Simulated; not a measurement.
# Ca3SiSe: a trial structure relaxed, part 3 of 3

Aim: relax a trial structure of Ca3SiSe and see where it ends.

DFT PBE, scalar-relativistic, plane waves, PAW. The steps go on from the part before.

## 4. Final relaxation

The end of the coarse run is made exact in the group found at a tolerance of 0.06 Å and reduced to its primitive cell.

input.yaml reads:

```yaml
crystal:
  lattice:
    - [5.4978540409, 0.0, 0.0]
    - [0.0, 3.855728566, 4.2430439274]
    - [0.0, -3.855728566, 4.2430439274]
  atoms:
    - { symbol: Ca, position: [0.5, 0.9879374318, 0.4216874206] }
    - { symbol: Ca, position: [0.5, 0.4216874206, 0.9879374318] }
    - { symbol: Ca, position: [0.0, 0.4573044892, 0.4573044892] }
    - { symbol: Si, position: [0.5, 0.4961908552, 0.4961908552] }
    - { symbol: Se, position: [0.0, 0.1167798233, 0.1167798233] }
basis:
  ecutwfc: 420
kpoints:
  mp_grid: { grid: [8, 6, 6] }
hamiltonian:
  xc: pbe
scf:
  occupations: { method: gaussian, width: 0.01 }
output:
  forces: true
  stress: true
  eigenvalues: true
  write_density: true
  write_potential: true
  elf: true
  volumetric_format: npy
relax:
  adjacent_minimum: "off"
  f_tol: 0.01
  max_steps: 80
  cell: { stress_tol: 0.05 }
```

On the command line:

```sh
$ dft run input.yaml --threads 1 --pin off --max-ram 2560MiB --backend cpu --events-out ev --progress --plain --runs-dir out
```

The program printed:

```text
Warning: RAYON_NUM_THREADS=1 ignored (pool sized by the plan → 1); use --threads N
Engine: dft, aarch64-unknown-linux-gnu
Pseudopotentials: kind: paw
Pseudopotential: Ca, paw, valence charge 10, recommended cutoff 420 eV (normal), Ca.paw
Pseudopotential: Si, paw, valence charge 4, recommended cutoff 420 eV (normal), Si.paw
Pseudopotential: Se, paw, valence charge 16, recommended cutoff 420 eV (normal), Se.paw
Functional definition: PBE
  parameter kappa = 0.804
  parameter beta = 0.06672455060314922
  exchange = pbe_x(kappa = kappa, mu = beta*pi^2/3)
  correlation = pbe_c(beta = beta)
Crystal: 5 atoms, lattice volume = 179.890 Å³
Basis set: ecut = 420 eV, 3537 PW (Γ), exchange–correlation on 80×80×80 points (8 copies of the dense FFT grid, shifted against one another)
Bands: 30, of which v1, the nominal top of the filled ones, is band 25 counted from 1 (24 counted from 0)
Symmetry: 4 space group operations
Space group: Amm2 (ITA 38), of the structure as read, at distance tolerance 5.6e-5 Å
k-points: 65 of 288 (time reversal used)
Non-local potential: Ca, projectors of the file, l = 0: 3, l = 1: 2, l = 2: 2
Non-local potential: Si, projectors of the file, l = 0: 2, l = 1: 2, l = 2: 2
Non-local potential: Se, projectors of the file, l = 0: 2, l = 1: 2, l = 2: 3, l = 3: 1
PAW form: soft (Blöchl's): semilocal exchange-correlation on the pseudo side does not see the compensation charge
PAW one-centre angular grid: Ca, 110 points (default); XC on 64 Gauss nodes
PAW one-centre angular grid: Si, 110 points (default); XC on 64 Gauss nodes
PAW one-centre angular grid: Se, 590 points (default); XC on 64 Gauss nodes
Initial density: superposition of atomic densities (neutral atoms: chi_scale 0, normalization atom), corrected by the library's trained network
Initial wavefunctions: pseudopotential atomic-orbital guess
Functional: x = pbe(κ = 0.804, μ = 0.2195149727645171), c = pbe(β = 0.06672455060314922)
SCF iter   1: F=—  HF=-11559.039903 eV  |F-HF|=—  |Δ(HF+E_count)|=         —  Δρ=2.25e-3  dr2=2.75e-2  ethr=1.77e-3  ⟨swp⟩=10.0  Hψ=11051  notcnv=0
preconditioner: auto → Resta (q_TF=auto, 2.204 Å⁻¹)  ε∞=7.0  [insulator: Δε(μ)=0.159 eV  Ē_g=4.218 eV  σ=0.010 eV  W_gap=1.00  n_scr=30 (ndim 8)  ℏωp=10.4 eV  f_vac=0.101  D(μ)=0.00/eV (n_scr^D=0)  ε∞_Penn≈7.0]
SCF iter   2: F=—  HF=-11559.037065 eV  |F-HF|=—  |Δ(HF+E_count)|=   2.84e-3  Δρ=1.19e-3  dr2=7.45e-3  ethr=5.50e-5  ⟨swp⟩=2.9  Hψ=3066  notcnv=0  defer=65
SCF iter   3: F=—  HF=-11559.036494 eV  |F-HF|=—  |Δ(HF+E_count)|=   5.71e-4  Δρ=4.26e-4  dr2=6.67e-4  ethr=1.49e-5  ⟨swp⟩=2.7  Hψ=2680  notcnv=0  defer=65
SCF iter   4: F=—  HF=-11559.036665 eV  |F-HF|=—  |Δ(HF+E_count)|=   1.71e-4  Δρ=1.38e-4  dr2=7.61e-5  ethr=1.33e-6  ⟨swp⟩=2.0  Hψ=2547  notcnv=0  defer=65
SCF iter   5: F=—  HF=-11559.036721 eV  |F-HF|=—  |Δ(HF+E_count)|=   5.64e-5  Δρ=5.29e-5  dr2=1.25e-5  ethr=1.52e-7  ⟨swp⟩=2.0  Hψ=3524  notcnv=0  defer=65
SCF iter   6: F=—  HF=-11559.036725 eV  |F-HF|=—  |Δ(HF+E_count)|=   3.71e-6  Δρ=2.85e-5  dr2=3.57e-6  ethr=2.50e-8  ⟨swp⟩=2.0  Hψ=3516  notcnv=0  defer=65
SCF iter   7: F=—  HF=-11559.036727 eV  |F-HF|=—  |Δ(HF+E_count)|=   1.86e-6  Δρ=8.68e-6  dr2=4.44e-7  ethr=7.13e-9  ⟨swp⟩=2.0  Hψ=3512  notcnv=0  defer=65
SCF iter   8: F=-11559.036727 eV  HF=-11559.036727 eV  |F-HF|=1.83e-8  |Δ(HF+E_count)|=   2.92e-7  Δρ=2.92e-6  dr2=3.51e-8  ethr=2.00e-10  ⟨swp⟩=14.3  Hψ=14108  notcnv=0
SCF 1 converged in 8 iterations: F = -11559.036727 eV  dr2 = 3.51e-8
relax step   1: F+E_penalty+E_count = -11559.03672699 eV  Δ(F+E_penalty+E_count) = +0.000e0 eV  max|allowed force component| = 3.534e-2 eV/Å  Δτ_max = 0.0000 Å  P = +0.001 GPa  Ω = 179.890 Å³  (8 SCF iters, dr2 threshold 1.00e-7 eV, accepted)
Crystal: 5 atoms, lattice volume = 179.906 Å³
Initial density: handed on by an earlier stage of this run
Initial wavefunctions: those handed on with the density
iter 1 solved again at ethr=2.58e-6 eV; its pass at ethr=3.10e-3 eV (dr2=1.29e-3 eV) is discarded
SCF iter   1: F=—  HF=-11559.037395 eV  |F-HF|=—  |Δ(HF+E_count)|=         —  Δρ=8.20e-4  dr2=1.67e-3  ethr=2.58e-6  ⟨swp⟩=3.0  Hψ=10983  notcnv=0
preconditioner: auto → Resta (q_TF=auto, 2.204 Å⁻¹)  ε∞=7.0  [insulator: Δε(μ)=0.088 eV  Ē_g=4.218 eV  σ=0.010 eV  W_gap=1.00  n_scr=30 (ndim 8)  ℏωp=10.4 eV  f_vac=0.106  D(μ)=0.00/eV (n_scr^D=0)  ε∞_Penn≈7.0]
SCF iter   2: F=—  HF=-11559.036965 eV  |F-HF|=—  |Δ(HF+E_count)|=   4.30e-4  Δρ=3.59e-4  dr2=2.92e-4  ethr=2.58e-6  ⟨swp⟩=2.0  Hψ=3315  notcnv=0
SCF iter   3: F=—  HF=-11559.036907 eV  |F-HF|=—  |Δ(HF+E_count)|=   5.83e-5  Δρ=6.94e-5  dr2=1.05e-5  ethr=5.84e-7  ⟨swp⟩=2.0  Hψ=3677  notcnv=0
SCF iter   4: F=—  HF=-11559.036920 eV  |F-HF|=—  |Δ(HF+E_count)|=   1.32e-5  Δρ=1.91e-5  dr2=1.32e-6  ethr=2.10e-8  ⟨swp⟩=2.0  Hψ=2366  notcnv=0
SCF iter   5: F=—  HF=-11559.036921 eV  |F-HF|=—  |Δ(HF+E_count)|=   6.42e-7  Δρ=6.57e-6  dr2=2.02e-7  ethr=2.65e-9  ⟨swp⟩=2.0  Hψ=2886  notcnv=0
SCF iter   6: F=-11559.036921 eV  HF=-11559.036921 eV  |F-HF|=1.40e-8  |Δ(HF+E_count)|=   1.63e-7  Δρ=2.19e-6  dr2=2.29e-8  ethr=1.56e-10  ⟨swp⟩=9.5  Hψ=15120  notcnv=0
SCF 2 converged in 6 iterations: F = -11559.036921 eV  dr2 = 2.29e-8
relax step   2: F+E_penalty+E_count = -11559.03692080 eV  Δ(F+E_penalty+E_count) = -1.938e-4 eV  max|allowed force component| = 2.340e-2 eV/Å  Δτ_max = 0.0127 Å  P = +0.022 GPa  Ω = 179.906 Å³  energy of the carried Pulay correction = -6.781e-7 eV  (6 SCF iters, dr2 threshold 7.80e-8 eV, accepted)
Crystal: 5 atoms, lattice volume = 179.935 Å³
iter 1 solved again at ethr=6.82e-7 eV; its pass at ethr=3.10e-3 eV (dr2=3.41e-4 eV) is discarded
SCF iter   1: F=—  HF=-11559.037256 eV  |F-HF|=—  |Δ(HF+E_count)|=         —  Δρ=4.08e-4  dr2=4.29e-4  ethr=6.82e-7  ⟨swp⟩=2.5  Hψ=10794  notcnv=0
preconditioner: auto → Resta (q_TF=auto, 2.204 Å⁻¹)  ε∞=7.0  [insulator: Δε(μ)=0.084 eV  Ē_g=4.217 eV  σ=0.010 eV  W_gap=1.00  n_scr=30 (ndim 8)  ℏωp=10.4 eV  f_vac=0.107  D(μ)=0.00/eV (n_scr^D=0)  ε∞_Penn≈7.0]
SCF iter   2: F=—  HF=-11559.037146 eV  |F-HF|=—  |Δ(HF+E_count)|=   1.10e-4  Δρ=1.68e-4  dr2=6.40e-5  ethr=6.82e-7  ⟨swp⟩=2.0  Hψ=2629  notcnv=0
SCF iter   3: F=—  HF=-11559.037138 eV  |F-HF|=—  |Δ(HF+E_count)|=   7.25e-6  Δρ=3.44e-5  dr2=2.11e-6  ethr=1.28e-7  ⟨swp⟩=2.0  Hψ=2608  notcnv=0
SCF iter   4: F=—  HF=-11559.037138 eV  |F-HF|=—  |Δ(HF+E_count)|=   9.05e-7  Δρ=1.24e-5  dr2=3.46e-7  ethr=4.22e-9  ⟨swp⟩=2.0  Hψ=3573  notcnv=0
SCF iter   5: F=—  HF=-11559.037138 eV  |F-HF|=—  |Δ(HF+E_count)|=   1.68e-7  Δρ=4.59e-6  dr2=7.46e-8  ethr=6.93e-10  ⟨swp⟩=2.1  Hψ=2422  notcnv=0
SCF iter   6: F=-11559.037138 eV  HF=-11559.037138 eV  |F-HF|=4.34e-9  |Δ(HF+E_count)|=   3.37e-8  Δρ=1.43e-6  dr2=8.33e-9  ethr=6.85e-11  ⟨swp⟩=8.0  Hψ=11411  notcnv=0
SCF 3 converged in 6 iterations: F = -11559.037138 eV  dr2 = 8.33e-9
relax step   3: F+E_penalty+E_count = -11559.03713777 eV  Δ(F+E_penalty+E_count) = -2.170e-4 eV  max|allowed force component| = 2.212e-3 eV/Å  Δτ_max = 0.0048 Å  P = +0.006 GPa  Ω = 179.935 Å³  energy of the carried Pulay correction = -1.946e-6 eV  (6 SCF iters, dr2 threshold 3.42e-8 eV, accepted)
Initial wavefunctions: pseudopotential atomic-orbital guess (no wavefunctions were taken with the density)
iter 1 solved again at ethr=8.43e-7 eV; its pass at ethr=3.10e-3 eV (dr2=4.22e-4 eV) is discarded
SCF iter   1: F=—  HF=-11559.036992 eV  |F-HF|=—  |Δ(HF+E_count)|=         —  Δρ=3.78e-5  dr2=6.82e-8  ethr=8.43e-7  ⟨swp⟩=3.0  Hψ=15500  notcnv=0
eigensolver tolerance schedule: the retry pair's looser diagonalisation over-reported the residual by 6183.11 of it (diagonalisation noise at an unbounded share of the residual, at the tolerance the schedule requests for it); recorded, not acted on — ethr = c·dr2/N_el stays at c = 1.0e-1
preconditioner: auto → Resta (q_TF=auto, 2.204 Å⁻¹)  ε∞=7.0  [insulator: Δε(μ)=0.087 eV  Ē_g=4.217 eV  σ=0.010 eV  W_gap=1.00  n_scr=30 (ndim 8)  ℏωp=10.4 eV  f_vac=0.107  D(μ)=0.00/eV (n_scr^D=0)  ε∞_Penn≈7.0]
SCF iter   2: F=—  HF=-11559.037105 eV  |F-HF|=—  |Δ(HF+E_count)|=   1.12e-4  Δρ=1.91e-5  dr2=1.93e-8  ethr=1.36e-10  ⟨swp⟩=3.1  Hψ=4180  notcnv=0
SCF iter   3: F=—  HF=-11559.037139 eV  |F-HF|=—  |Δ(HF+E_count)|=   3.43e-5  Δρ=2.64e-6  dr2=2.22e-9  ethr=3.86e-11  ⟨swp⟩=2.0  Hψ=2408  notcnv=0
SCF iter   4: F=—  HF=-11559.037140 eV  |F-HF|=—  |Δ(HF+E_count)|=   6.35e-7  Δρ=3.78e-7  dr2=6.64e-10  ethr=4.44e-12  ⟨swp⟩=2.5  Hψ=3503  notcnv=0
SCF iter   5: F=—  HF=-11559.037140 eV  |F-HF|=—  |Δ(HF+E_count)|=   3.66e-9  Δρ=1.77e-7  dr2=1.74e-10  ethr=1.33e-12  ⟨swp⟩=2.0  Hψ=3575  notcnv=0
SCF iter   6: F=-11559.037140 eV  HF=-11559.037140 eV  |F-HF|=1.22e-10  |Δ(HF+E_count)|=  8.91e-11  Δρ=9.51e-8  dr2=3.24e-11  ethr=1.00e-12  ⟨swp⟩=6.0  Hψ=9025  notcnv=0
SCF 4 converged in 6 iterations: F = -11559.037140 eV  dr2 = 3.24e-11
relax step   4: F+E_penalty+E_count = -11559.03713989 eV  Δ(F+E_penalty+E_count) = -2.119e-6 eV  max|allowed force component| = 2.240e-3 eV/Å  Δτ_max = 0.0000 Å  P = +0.006 GPa  Ω = 179.935 Å³  stress off target by 1.70e-2 GPa  SCF on the basis re-selected at this cell (its energy is not comparable with the rows above)  (6 SCF iters)
basis re-selected at this cell: Δ(F+E_penalty+E_count) = -2.119e-6 eV, ΔP = +0.000 GPa vs the last step (what re-selecting the basis moved, of the pressure what is left beyond the Pulay correction that the steps carried, after the strain that the cell walked since its last selection, with what the two solves' SCF thresholds leave and, on support functions, any second-order correction that the steps lacked; it is no measure of the basis error at this ecutwfc). This SCF's stress stands 1.70e-2 GPa from its target on what of the cell is left free (relax.cell.stress_tol is 5.00e-2 GPa) and its largest allowed force component is 2.24e-3 eV/Å (relax.f_tol is 1.00e-2 eV/Å): within both
SCF converged after 6 iterations
Free energy (F): -11559.037140 eV
Harris-Foulkes:  -11559.037140 eV  (|F-HF|=1.22e-10)
Internal energy: -11559.037140 eV  (E = F + TS)
E sigma→0 (E₀):  -11559.037140 eV
Fermi energy:    4.789383 eV
--- Per-component energies (eV) ---
  E_band       = -943.944637
  E_kinetic    = 989.702928
  E_local      = -5915.652452  (includes V_loc(G=0)·N_el)
  E_nonlocal   = -378.207564
  E_hartree    = 2497.314706
  E_xc         = -570.150954
  E_vxc        = -657.098587  (∫ρ·V_xc dr)
  E_paw        = -4999.207269  (= ΣΔE_a)
  E_vpaw       = 22.682110  (= ΣTr[D̂ρ^β])
  E_aug_tail   = -0.000604  (compensation charges beyond the density's cutoff)
  E_ewald      = -3182.835932
  E_smearing   = -0.000000  (= −TS)
  E_closure    = -0.000000  (closes the sum)
  Σ components = -11559.037140   (vs F -11559.037140, Δ=0.00e0)
--- Forces (eV/Å), atoms counted from 1 ---
  atom   1  Ca     0.00000000     0.00094744     0.00190071
  atom   2  Ca     0.00000000    -0.00094744     0.00190071
  atom   3  Ca     0.00000000    -0.00000000    -0.00079706
  atom   4  Si    -0.00000000    -0.00000000    -0.00223887
  atom   5  Se     0.00000000     0.00000000    -0.00075982
  max |Σ_I F_I| component: 5.66e-6 eV/Å
--- Stress (GPa, compression-positive) ---
        0.011742       0.000000      -0.000000
        0.000000      -0.009745      -0.000000
       -0.000000      -0.000000       0.017013
  P = ⅓ Tr σ = 0.0063 GPa (0.063 kbar)
--- Band table (eV; the first three rows and the last of 65) ---
  k-point 0: bands = ["-42.4501", "-42.4494", "-42.4247", "-42.4111", "-42.4088", "-36.8199", "-36.8023", "-36.1855", "-17.9898", "-17.8900", "-17.8528", "-17.8269", "-17.7234", "-17.6620", "-17.3251", "-17.2339", "-17.1247", "-7.4580", "-2.0197", "2.0558", "2.2520", "2.4465", "4.2367", "4.3814", "4.7461", "4.8327", "5.7233", "6.2737", "6.5478", "6.8312"]
  k-point 1: bands = ["-42.4501", "-42.4494", "-42.4247", "-42.4111", "-42.4088", "-36.8196", "-36.8026", "-36.1855", "-17.9884", "-17.8896", "-17.8519", "-17.8275", "-17.7253", "-17.6624", "-17.3255", "-17.2344", "-17.1250", "-7.4539", "-1.9679", "2.0613", "2.1868", "2.4281", "3.8714", "4.3199", "4.6764", "5.2104", "5.8446", "6.2109", "6.7597", "6.7701"]
  k-point 2: bands = ["-42.4501", "-42.4494", "-42.4247", "-42.4111", "-42.4088", "-36.8189", "-36.8032", "-36.1855", "-17.9854", "-17.8887", "-17.8500", "-17.8288", "-17.7292", "-17.6630", "-17.3265", "-17.2354", "-17.1256", "-7.4455", "-1.8577", "2.0509", "2.0724", "2.4258", "3.3169", "4.3222", "4.5489", "5.7569", "6.0743", "6.2228", "6.7736", "7.0070"]
  k-point 64: bands = ["-42.4501", "-42.4494", "-42.4247", "-42.4111", "-42.4088", "-36.8184", "-36.8036", "-36.1854", "-17.9971", "-17.8745", "-17.8535", "-17.8331", "-17.7588", "-17.6419", "-17.3262", "-17.2347", "-17.1261", "-7.4048", "-1.1445", "1.4818", "1.9663", "2.3029", "3.0236", "3.2692", "3.4533", "6.2009", "6.4518", "7.0439", "7.3020", "7.3096"]
--- Relaxed structure (3 steps of the walk, 3 accepted, 1 SCFs on fresh bases) ---
  F+E_penalty+E_count = -11559.03713989 eV   max|allowed force component| = 2.240e-3 eV/Å   (the final SCF, on the basis selected at the relaxed cell)
  cell:  # Å, volume = 179.9347 Å³
    - [5.494510314073364, 2.8135581125671876e-33, 5.694006469022426e-19]
    - [4.394427242198497e-19, 3.8542907690061177, 4.248263259687977]
    - [4.394427242198458e-19, -3.8542907690061177, 4.248263259687977]
  atoms:
    - { symbol: Ca, position: [0.49999999999999994, 0.9870531294280762, 0.4232032082905648] }
    - { symbol: Ca, position: [0.49999999999999994, 0.4232032082905648, 0.9870531294280762] }
    - { symbol: Ca, position: [-6.301589996362778e-20, 0.45705933782334, 0.45705933782334] }
    - { symbol: Si, position: [0.49999999999999994, 0.4954277066004393, 0.4954277066004393] }
    - { symbol: Se, position: [9.685980593043127e-20, 0.11715663795757963, 0.11715663795757963] }
```

It took 2.7 min on 1 thread of Arm Neoverse V1, shared host; peak memory 0.55 GiB.

Step by step:

```
step  E - E(step 1) (eV/cell)  largest force component (eV/Å)  pressure (GPa)  volume (Å³)
   1                   0.0000                          0.0353            0.00       179.89
   2                  -0.0002                          0.0234            0.02       179.91
   3                  -0.0004                          0.0022            0.01       179.93
   4                  -0.0004                          0.0022            0.01       179.93
```

Step 1 is the start. Step 4 repeats the geometry before it on a plane-wave basis chosen anew for that cell, so its energy need not be comparable with the rows above.

Lengths and angles in the start's conventional setting:

|  | before | after | change |
| --- | --- | --- | --- |
| a (Å) | 5.498 | 5.495 | -0.1 % |
| b (Å) | 7.711 | 7.709 | 0.0 % |
| c (Å) | 8.486 | 8.497 | +0.1 % |
| volume (Å³/atom) | 35.98 | 35.99 | 0.0 % |
| shortest distance (Å) | 2.769 | 2.767 | -0.1 % |
| space group (0.01 Å) | Amm2 | Amm2 | same |

Forces and stress were held to the start's 4 operations: a distortion of lower symmetry was not tested.

Axes a, b and c in the maps are those of this run's conventional cell (a, b, c = 5.495, 7.709, 8.497 Å).

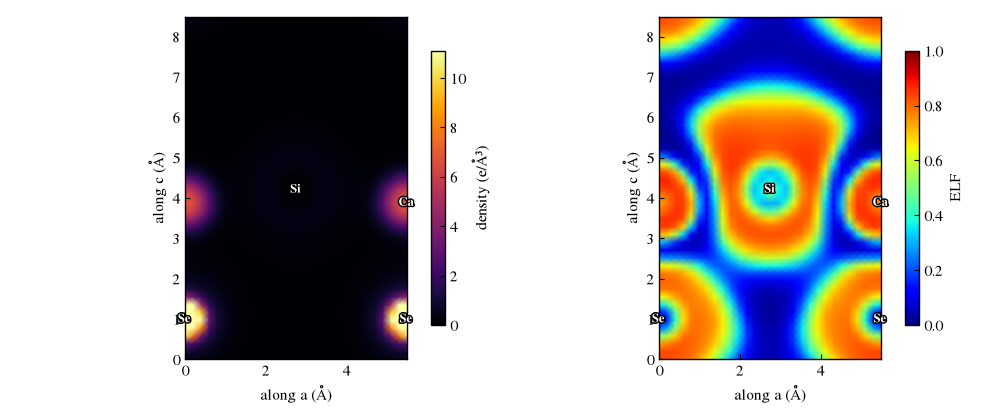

Density (left) and ELF (right) in a lattice plane of the grid's cell (edges 5.49 and 8.50 Å, at 0.000 of the third edge), which holds Ca and Si and Se. Only atoms in the plane are labelled; the density scale stops at 11.11 e/Å³. Both are smooth fields of the valence electrons: close to the nuclei they are not physical.

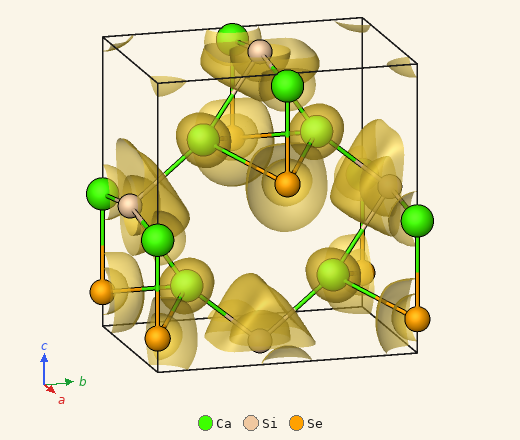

Surface of ELF = 0.77, drawn in one cell.

The highest ELF values outside the cores: 0.85 beside Si, off the lines to its neighbours, 1.2 Å from Si; 0.83 in the shell around Se, 0.8 Å from Se.

## 5. Summary of results

What follows sums up all 3 parts. Changes of volume or cell count from the first structure of part 1.

```
                              quantity                                                                      value
symmetry at the end (tolerance 0.02 Å)                                                  space group Amm2 (No. 38)
                     conventional cell  a = 5.495 Å, b = 7.709 Å, c = 8.497 Å, α = 90.00°, β = 90.00°, γ = 90.00°
                                volume                                                              35.99 Å³/atom
              energy over the elements                                                              -0.71 eV/atom
                       gap on the mesh                                                                    0.09 eV
```

The space group Amm2 (No. 38) is kept, and the volume per atom grows by 86.2 % from the first guess. It lies below the elements, which doesn't yet make it stable: competing phases were not computed in this session. No finished test with a distortion of lower symmetry is shown, so the end may be a saddle point.

Counted by bands, a gap of 0.04 eV stays open on the mesh in one run that reads as metallic: the smearing reaches across it.
